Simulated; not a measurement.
# Te4O9: one candidate structure, part 2 of 2

Aim: relax Te4O9 from this start, structure listed in a database for this formula (R-3, No. 148), and see where it ends.

DFT PBE, scalar-relativistic, plane waves, PAW. Earlier steps stand in the parts before.

## Step 4: Relaxing cell and atoms

Contents of input.yaml:

```yaml
crystal:
  lattice:
    - [4.7513411508, 2.7431880924, 5.1291779855]
    - [-4.7513411508, 2.7431880924, 5.1291779855]
    - [0.0, -5.4863761849, 5.1291779855]
  atoms:
    - { symbol: Te, position: [0.1844238104, 0.1844238104, 0.1844238104] }
    - { symbol: Te, position: [0.8155761896, 0.8155761896, 0.8155761896] }
    - { symbol: Te, position: [0.2877446589, 0.8402961266, 0.5962341654] }
    - { symbol: Te, position: [0.8402961266, 0.5962341654, 0.2877446589] }
    - { symbol: Te, position: [0.5962341654, 0.2877446589, 0.8402961266] }
    - { symbol: Te, position: [0.7122553411, 0.1597038734, 0.4037658346] }
    - { symbol: Te, position: [0.1597038734, 0.4037658346, 0.7122553411] }
    - { symbol: Te, position: [0.4037658346, 0.7122553411, 0.1597038734] }
    - { symbol: O, position: [0.9585793406, 0.0716921195, 0.283021581] }
    - { symbol: O, position: [0.0716921195, 0.283021581, 0.9585793406] }
    - { symbol: O, position: [0.283021581, 0.9585793406, 0.0716921195] }
    - { symbol: O, position: [0.0414206594, 0.9283078805, 0.716978419] }
    - { symbol: O, position: [0.9283078805, 0.716978419, 0.0414206594] }
    - { symbol: O, position: [0.716978419, 0.0414206594, 0.9283078805] }
    - { symbol: O, position: [0.9167158017, 0.5876983605, 0.7217601861] }
    - { symbol: O, position: [0.5876983605, 0.7217601861, 0.9167158017] }
    - { symbol: O, position: [0.7217601861, 0.9167158017, 0.5876983605] }
    - { symbol: O, position: [0.0832841983, 0.4123016395, 0.2782398139] }
    - { symbol: O, position: [0.4123016395, 0.2782398139, 0.0832841983] }
    - { symbol: O, position: [0.2782398139, 0.0832841983, 0.4123016395] }
    - { symbol: O, position: [0.7718769268, 0.287078689, 0.5763569317] }
    - { symbol: O, position: [0.287078689, 0.5763569317, 0.7718769268] }
    - { symbol: O, position: [0.5763569317, 0.7718769268, 0.287078689] }
    - { symbol: O, position: [0.2281230732, 0.712921311, 0.4236430683] }
    - { symbol: O, position: [0.712921311, 0.4236430683, 0.2281230732] }
    - { symbol: O, position: [0.4236430683, 0.2281230732, 0.712921311] }
basis:
  ecutwfc: 420
kpoints:
  mp_grid: { grid: [6, 6, 6] }
hamiltonian:
  xc: pbe
scf:
  occupations: { method: gaussian, width: 0.02 }
output:
  forces: true
  stress: true
  eigenvalues: true
relax:
  adjacent_minimum: "off"
  f_tol: 0.01
  max_steps: 80
  cell: { stress_tol: 0.05 }
```

On the command line:

```bash
$ dft run input.yaml --threads 4 --pin off --max-ram 10240MiB --backend cpu --events-out ev --progress --plain --runs-dir out
```

What it wrote:

```text
Warning: RAYON_NUM_THREADS=4 ignored (pool sized by the plan → 4); use --threads N
Engine: dft, x86_64-unknown-linux-gnu
Pseudopotentials: kind: paw
Pseudopotential: Te, paw, valence charge 16, recommended cutoff 420 eV (normal), Te.paw
Pseudopotential: O, paw, valence charge 6, recommended cutoff 420 eV (normal), O.paw
Functional definition: PBE
  parameter kappa = 0.804
  parameter beta = 0.06672455060314922
  exchange = pbe_x(kappa = kappa, mu = beta*pi^2/3)
  correlation = pbe_c(beta = beta)
Crystal: 26 atoms, lattice volume = 401.117 Å³
Basis set: ecut = 420 eV, 7889 PW (Γ), exchange–correlation on 108×108×108 points (8 copies of the dense FFT grid, shifted against one another)
Bands: 144, of which v1, the nominal top of the filled ones, is band 118 counted from 1 (117 counted from 0)
Symmetry: 6 space group operations
Space group: R-3 (ITA 148), of the structure as read, at distance tolerance 7.4e-5 Å
k-points: 40 of 216
Non-local potential: Te, projectors of the file, l = 0: 2, l = 1: 2, l = 2: 2, l = 3: 2
Non-local potential: O, projectors of the file, l = 0: 2, l = 1: 2, l = 2: 1
PAW form: soft (Blöchl's): semilocal exchange-correlation on the pseudo side does not see the compensation charge
PAW one-centre angular grid: Te, 590 points (default); XC on 64 Gauss nodes
PAW one-centre angular grid: O, 110 points (default); XC on 64 Gauss nodes
Initial density: superposition of atomic densities (neutral atoms: chi_scale 0, normalization atom), corrected by the library's trained network
Initial wavefunctions: pseudopotential atomic-orbital guess
Functional: x = pbe(κ = 0.804, μ = 0.2195149727645171), c = pbe(β = 0.06672455060314922)
SCF iter   1: F=—  HF=-66033.186740 eV  |F-HF|=—  |Δ(HF+E_count)|=         —  Δρ=4.97e-3  dr2=1.53e-1  ethr=1.77e-3  ⟨swp⟩=6.0  Hψ=23216  notcnv=0  defer=86
preconditioner: auto → Resta (q_TF=auto, 2.497 Å⁻¹)  ε∞=4.3  [insulator: Δε(μ)=2.250 eV  Ē_g=12.784 eV  σ=0.020 eV  W_gap=1.00  n_scr=94 (ndim 8)  ℏωp=23.2 eV  f_vac=0.119  D(μ)=0.00/eV (n_scr^D=0)  ε∞_Penn≈4.3]
SCF iter   2: F=—  HF=-66033.162602 eV  |F-HF|=—  |Δ(HF+E_count)|=   2.41e-2  Δρ=2.83e-3  dr2=2.06e-2  ethr=6.48e-5  ⟨swp⟩=3.4  Hψ=10284  notcnv=0  defer=749
SCF iter   3: F=—  HF=-66033.160393 eV  |F-HF|=—  |Δ(HF+E_count)|=   2.21e-3  Δρ=1.11e-3  dr2=5.98e-3  ethr=8.72e-6  ⟨swp⟩=2.0  Hψ=7542  notcnv=0  defer=749
SCF iter   4: F=—  HF=-66033.160354 eV  |F-HF|=—  |Δ(HF+E_count)|=   3.87e-5  Δρ=5.35e-4  dr2=1.35e-3  ethr=2.53e-6  ⟨swp⟩=2.0  Hψ=6672  notcnv=0  defer=749
SCF iter   5: F=—  HF=-66033.160305 eV  |F-HF|=—  |Δ(HF+E_count)|=   5.00e-5  Δρ=1.55e-4  dr2=1.29e-4  ethr=5.71e-7  ⟨swp⟩=2.0  Hψ=7146  notcnv=0  defer=749
SCF iter   6: F=—  HF=-66033.160323 eV  |F-HF|=—  |Δ(HF+E_count)|=   1.87e-5  Δρ=8.03e-5  dr2=3.03e-5  ethr=5.48e-8  ⟨swp⟩=2.0  Hψ=9600  notcnv=0  defer=749
SCF iter   7: F=—  HF=-66033.159608 eV  |F-HF|=—  |Δ(HF+E_count)|=   7.15e-4  Δρ=3.15e-5  dr2=4.43e-6  ethr=1.29e-8  ⟨swp⟩=2.0  Hψ=7587  notcnv=0  defer=749
SCF iter   8: F=—  HF=-66033.159610 eV  |F-HF|=—  |Δ(HF+E_count)|=   1.26e-6  Δρ=1.55e-5  dr2=9.88e-7  ethr=1.88e-9  ⟨swp⟩=2.0  Hψ=7402  notcnv=0  defer=749
SCF iter   9: F=-66033.159611 eV  HF=-66033.159610 eV  |F-HF|=1.26e-7  |Δ(HF+E_count)|=   7.69e-7  Δρ=4.10e-6  dr2=9.22e-8  ethr=4.24e-11  ⟨swp⟩=11.2  Hψ=30942  notcnv=0
SCF 1 converged in 9 iterations: F = -66033.159611 eV  dr2 = 9.22e-8
relax step   1: F+E_penalty+E_count = -66033.15961050 eV  Δ(F+E_penalty+E_count) = +0.000e0 eV  max|allowed force component| = 1.035e-2 eV/Å  Δτ_max = 0.0000 Å  P = +0.203 GPa  Ω = 401.117 Å³  (9 SCF iters, dr2 threshold 1.00e-7 eV, accepted)
[... from here on, the SCF cycles and remarks between the steps are left out ...]
relax step   2: F+E_penalty+E_count = -66033.13970868 eV  Δ(F+E_penalty+E_count) = +1.990e-2 eV  max|allowed force component| = 5.653e-2 eV/Å  Δτ_max = 0.0210 Å  P = -0.226 GPa  Ω = 407.710 Å³  energy of the carried Pulay correction = -2.219e-2 eV  (7 SCF iters, dr2 threshold 1.81e-7 eV, accepted)
relax step   3: F+E_penalty+E_count = -66033.14896864 eV  Δ(F+E_penalty+E_count) = -9.260e-3 eV  max|allowed force component| = 1.295e-2 eV/Å  Δτ_max = 0.0102 Å  P = -0.007 GPa  Ω = 405.547 Å³  energy of the carried Pulay correction = -1.495e-2 eV  (7 SCF iters, dr2 threshold 2.05e-7 eV, accepted)
relax step   4: F+E_penalty+E_count = -66033.14934333 eV  Δ(F+E_penalty+E_count) = -3.747e-4 eV  max|allowed force component| = 6.893e-3 eV/Å  Δτ_max = 0.0006 Å  P = -0.005 GPa  Ω = 405.453 Å³  energy of the carried Pulay correction = -1.464e-2 eV  (6 SCF iters, dr2 threshold 1.05e-8 eV, accepted)
relax step   5: F+E_penalty+E_count = -66033.16535305 eV  Δ(F+E_penalty+E_count) = -1.601e-2 eV  max|allowed force component| = 6.891e-3 eV/Å  Δτ_max = 0.0000 Å  P = +0.062 GPa  Ω = 405.453 Å³  stress off target by 9.56e-2 GPa  SCF on the basis re-selected at this cell (its energy is not comparable with the rows above)  (6 SCF iters)
relax step   6: F+E_penalty+E_count = -66033.16069852 eV  Δ(F+E_penalty+E_count) = +4.655e-3 eV  max|allowed force component| = 2.146e-2 eV/Å  Δτ_max = 0.0062 Å  P = +0.043 GPa  Ω = 407.015 Å³  energy of the carried Pulay correction = -5.287e-3 eV  (8 SCF iters, dr2 threshold 2.28e-8 eV, accepted)
relax step   7: F+E_penalty+E_count = -66033.15955828 eV  Δ(F+E_penalty+E_count) = +1.140e-3 eV  max|allowed force component| = 5.018e-3 eV/Å  Δτ_max = 0.0019 Å  P = +0.003 GPa  Ω = 407.391 Å³  energy of the carried Pulay correction = -6.567e-3 eV  (7 SCF iters, dr2 threshold 2.88e-8 eV, accepted)
relax step   8: F+E_penalty+E_count = -66033.16607724 eV  Δ(F+E_penalty+E_count) = -6.519e-3 eV  max|allowed force component| = 4.961e-3 eV/Å  Δτ_max = 0.0000 Å  P = +0.017 GPa  Ω = 407.391 Å³  stress off target by 3.36e-2 GPa  SCF on the basis re-selected at this cell (its energy is not comparable with the rows above)  (6 SCF iters)
basis re-selected at this cell: Δ(F+E_penalty+E_count) = -6.519e-3 eV, ΔP = +0.013 GPa vs the last step (what re-selecting the basis moved, of the pressure what is left beyond the Pulay correction that the steps carried, after the strain that the cell walked since its last selection, with what the two solves' SCF thresholds leave and, on support functions, any second-order correction that the steps lacked; it is no measure of the basis error at this ecutwfc). This SCF's stress stands 3.36e-2 GPa from its target on what of the cell is left free (relax.cell.stress_tol is 5.00e-2 GPa) and its largest allowed force component is 4.96e-3 eV/Å (relax.f_tol is 1.00e-2 eV/Å): within both
SCF converged after 6 iterations
Free energy (F): -66033.166077 eV
Harris-Foulkes:  -66033.166077 eV  (|F-HF|=1.75e-10)
Internal energy: -66033.166077 eV  (E = F + TS)
E sigma→0 (E₀):  -66033.166077 eV
Fermi energy:    7.187894 eV
--- Per-component energies (eV) ---
  E_band       = -2582.600493
  E_kinetic    = 4600.348835
  E_local      = -19220.833100  (includes V_loc(G=0)·N_el)
  E_nonlocal   = -1615.765863
  E_hartree    = 9935.433532
  E_xc         = -2315.104107
  E_vxc        = -2518.816013  (∫ρ·V_xc dr)
  E_paw        = -40155.501743  (= ΣΔE_a)
  E_vpaw       = -3698.443903  (= ΣTr[D̂ρ^β])
  E_aug_tail   = 0.042317  (compensation charges beyond the density's cutoff)
  E_ewald      = -17261.785948
  E_smearing   = -0.000000  (= −TS)
  E_closure    = -0.000000  (closes the sum)
  Σ components = -66033.166077   (vs F -66033.166077, Δ=0.00e0)
--- Forces (eV/Å), atoms counted from 1 ---
  atom   1  Te    -0.00000000     0.00000000    -0.00208602
  atom   2  Te     0.00000000    -0.00000000     0.00208602
  atom   3  Te    -0.00471535    -0.00175489    -0.00020574
  atom   4  Te     0.00083789     0.00496106    -0.00020574
  atom   5  Te     0.00387746    -0.00320617    -0.00020574
  atom   6  Te     0.00471535     0.00175489     0.00020574
  atom   7  Te    -0.00083789    -0.00496106     0.00020574
  atom   8  Te    -0.00387746     0.00320617     0.00020574
  atom   9  O     -0.00310478    -0.00068174     0.00036708
  atom  10  O      0.00096199     0.00302969     0.00036708
  atom  11  O      0.00214279    -0.00234795     0.00036708
  atom  12  O      0.00310478     0.00068174    -0.00036708
  atom  13  O     -0.00096199    -0.00302969    -0.00036708
  atom  14  O     -0.00214279     0.00234795    -0.00036708
  atom  15  O      0.00244168     0.00140006     0.00035100
  atom  16  O     -0.00000836    -0.00281458     0.00035100
  atom  17  O     -0.00243332     0.00141453     0.00035100
  atom  18  O     -0.00244168    -0.00140006    -0.00035100
  atom  19  O      0.00000836     0.00281458    -0.00035100
  atom  20  O      0.00243332    -0.00141453    -0.00035100
  atom  21  O     -0.00251674    -0.00014024     0.00024695
  atom  22  O      0.00113692     0.00224968     0.00024695
  atom  23  O      0.00137982    -0.00210944     0.00024695
  atom  24  O      0.00251674     0.00014024    -0.00024695
  atom  25  O     -0.00113692    -0.00224968    -0.00024695
  atom  26  O     -0.00137982     0.00210944    -0.00024695
  max |Σ_I F_I| component: 3.04e-18 eV/Å
--- Stress (GPa, compression-positive) ---
        0.008456       0.000000       0.000000
       -0.000000       0.008456      -0.000000
        0.000000      -0.000000       0.033618
  P = ⅓ Tr σ = 0.0168 GPa (0.168 kbar)
--- Band table (eV; the first three rows and the last of 40) ---
  k-point 0: bands = ["-31.7429", "-31.7429", "-31.7428", "-31.7428", "-31.6686", "-31.6686", "-31.6418", "-31.6418", "-31.6418", "-31.6418", "-31.0710", "-31.0684", "-31.0684", "-31.0632", "-31.0632", "-31.0601", "-31.0285", "-31.0284", "-31.0284", "-31.0279", "-31.0279", "-31.0276", "-30.9706", "-30.9690", "-30.9690", "-30.9670", "-30.9670", "-30.9667", "-30.9242", "-30.9229", "-30.9229", "-30.9190", "-30.9190", "-30.9173", "-30.8825", "-30.8824", "-30.8824", "-30.8824", "-30.8823", "-30.8823", "-13.6175", "-12.9251", "-12.4431", "-12.4431", "-12.1173", "-12.1173", "-12.0085", "-11.8965", "-11.2571", "-11.1001", "-11.1001", "-10.8318", "-10.8318", "-10.7007", "-10.7007", "-10.5481", "-10.5002", "-10.5002", "-5.3337", "-4.7967", "-4.1085", "-4.1085", "-3.5470", "-2.9011", "-2.9011", "-0.2507", "-0.1476", "0.0313", "0.2744", "0.2744", "0.3118", "0.3118", "0.9348", "1.3769", "1.3769", "1.5448", "1.5470", "1.5470", "2.6069", "2.6069", "2.6638", "2.8448", "2.8448", "3.2154", "3.2154", "3.5543", "3.5543", "3.8576", "3.9530", "4.1792", "4.1792", "4.3360", "4.4017", "4.4293", "4.4409", "4.4409", "4.6074", "4.6074", "4.6498", "4.7203", "4.7203", "5.0273", "5.0273", "5.0330", "5.2108", "5.2108", "5.2631", "5.3716", "5.3716", "5.4072", "5.4072", "5.4495", "5.5862", "5.7030", "5.7189", "5.7189", "5.8019", "5.8019", "8.7450", "9.2212", "9.6278", "10.5953", "10.5953", "10.6133", "10.6133", "10.8095", "11.1766", "11.1766", "11.4411", "11.5162", "11.5162", "11.7577", "12.8250", "12.8250", "13.0498", "13.1749", "13.1749", "13.7208", "14.4529", "14.4529", "14.6246", "14.7719", "14.7719", "15.3165"]
[... 3 lines left out ...]
--- Relaxed structure (6 steps of the walk, 6 accepted, 2 SCFs on fresh bases) ---
  F+E_penalty+E_count = -66033.16607724 eV   max|allowed force component| = 4.961e-3 eV/Å   (the final SCF, on the basis selected at the relaxed cell)
  cell:  # Å, volume = 407.3915 Å³
    - [4.754622448125224, 2.745082550303232, 5.202226309778031]
    - [-4.754622448125224, 2.745082550303232, 5.202226309778031]
    - [-3.8768364656888996e-19, -5.490165100657175, 5.202226309751271]
  atoms:
    - { symbol: Te, position: [0.18476584327635856, 0.18476584327635856, 0.1847658432763586] }
    - { symbol: Te, position: [0.8152341567236413, 0.8152341567236413, 0.8152341567236414] }
    - { symbol: Te, position: [0.2859747550112667, 0.8396939899866241, 0.5950178174932966] }
    - { symbol: Te, position: [0.8396939899866246, 0.595017817493297, 0.285974755011267] }
    - { symbol: Te, position: [0.5950178174932967, 0.28597475501126685, 0.8396939899866245] }
    - { symbol: Te, position: [0.7140252449887332, 0.16030601001337563, 0.40498218250670326] }
    - { symbol: Te, position: [0.16030601001337563, 0.40498218250670326, 0.7140252449887332] }
    - { symbol: Te, position: [0.40498218250670315, 0.7140252449887332, 0.16030601001337563] }
    - { symbol: O, position: [0.9603509967601849, 0.07245240021671512, 0.28464193493931383] }
    - { symbol: O, position: [0.07245240021671523, 0.28464193493931383, 0.960350996760185] }
    - { symbol: O, position: [0.2846419349393138, 0.9603509967601849, 0.07245240021671512] }
    - { symbol: O, position: [0.03964900323981513, 0.9275475997832849, 0.7153580650606863] }
    - { symbol: O, position: [0.9275475997832848, 0.7153580650606862, 0.03964900323981502] }
    - { symbol: O, position: [0.7153580650606862, 0.03964900323981513, 0.927547599783285] }
    - { symbol: O, position: [0.9176145979655135, 0.5884780832631761, 0.7225783554488023] }
    - { symbol: O, position: [0.5884780832631757, 0.7225783554488019, 0.9176145979655136] }
    - { symbol: O, position: [0.7225783554488022, 0.9176145979655135, 0.5884780832631762] }
    - { symbol: O, position: [0.08238540203448658, 0.4115219167368241, 0.277421644551198] }
    - { symbol: O, position: [0.41152191673682403, 0.277421644551198, 0.08238540203448658] }
    - { symbol: O, position: [0.277421644551198, 0.08238540203448658, 0.41152191673682414] }
    - { symbol: O, position: [0.7707865895172106, 0.2858712161424962, 0.5764905741881385] }
    - { symbol: O, position: [0.28587121614249605, 0.5764905741881382, 0.7707865895172106] }
    - { symbol: O, position: [0.5764905741881382, 0.7707865895172105, 0.28587121614249617] }
    - { symbol: O, position: [0.22921341048278943, 0.7141287838575039, 0.4235094258118618] }
    - { symbol: O, position: [0.7141287838575039, 0.42350942581186174, 0.22921341048278943] }
    - { symbol: O, position: [0.4235094258118616, 0.2292134104827893, 0.7141287838575039] }
```

It took 1.9 min on 4 threads of AMD EPYC 9B45 (Zen 5), shared host; peak memory 2.5 GiB.

Relaxation path:

| step | energy from step 1 (eV/cell) | largest force component (eV/Å) | pressure (GPa) | volume (Å³) |
| --- | --- | --- | --- | --- |
| 1 | 0.0000 | 0.0103 | 0.20 | 401.12 |
| 2 | 0.0199 | 0.0565 | -0.23 | 407.71 |
| 3 | 0.0106 | 0.0130 | -0.01 | 405.55 |
| 4 | 0.0103 | 0.0069 | -0.01 | 405.45 |
| 5 | -0.0057 | 0.0069 | 0.06 | 405.45 |
| 6 | -0.0011 | 0.0215 | 0.04 | 407.02 |
| 7 | 0.0001 | 0.0050 | 0.00 | 407.39 |
| 8 | -0.0065 | 0.0050 | 0.02 | 407.39 |

Step 1 is the start. Steps 5, 8 each repeat the geometry before them on a plane-wave basis chosen anew, so the energy can jump there without any move. The walk judges its steps with a correction for the finite basis (Pulay term) that this column leaves out, so accepted steps can climb here and lower ones be refused.

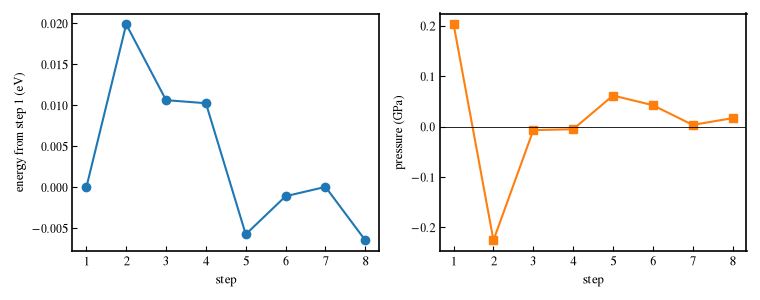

Energy and pressure along the relaxation.

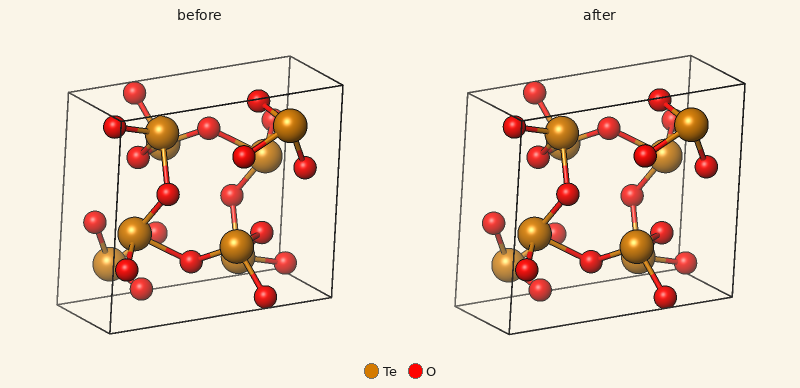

The structure before (left) and after (right) the relaxation, drawn at the same scale.

|  | before | after | change |
| --- | --- | --- | --- |
| a (Å) | 7.511 | 7.563 | +0.7 % |
| b (Å) | 7.511 | 7.563 | +0.7 % |
| c (Å) | 7.511 | 7.563 | +0.7 % |
| α (°) | 78.49 | 77.90 | -0.7 % |
| β (°) | 78.49 | 77.90 | -0.7 % |
| γ (°) | 78.49 | 77.90 | -0.7 % |
| volume (Å³/atom) | 15.43 | 15.67 | +1.6 % |
| shortest distance (Å) | 1.922 | 1.921 | -0.1 % |
| space group (0.01 Å) | R-3 | R-3 | same |

The run keeps the 6 symmetry operations of the start, so it could not have lowered the symmetry.

## Step 5: Results

The summary covers parts 1 to 2. Changes of volume or cell count from the first structure of part 1.

Formation energies count from the elements, computed with the same settings in runs not shown here.

| quantity | value |
| --- | --- |
| cell (conventional) | a = 9.509 Å, b = 9.509 Å, c = 15.607 Å, α = 90.00°, β = 90.00°, γ = 120.00° |
| space group | R-3 (No. 148) |
| volume | 15.67 Å³/atom |
| gap on the mesh | 2.30 eV |
| formation energy from the elements | -0.926 eV/atom |

The space group stayed R-3, and from the first guess the volume went from 14.30 to 15.67 Å³/atom. With -0.93 eV/atom it lies under the elements, which doesn't yet make it stable against other compounds of them. These runs have no spin-orbit coupling; with Te it would split and shift bands.

The gaps are Kohn-Sham values of a semilocal functional, not quasiparticle or optical gaps. Such gaps usually fall short of the measured ones; spin-orbit coupling, left out here, narrows gaps with Te, so the two errors partly cancel.
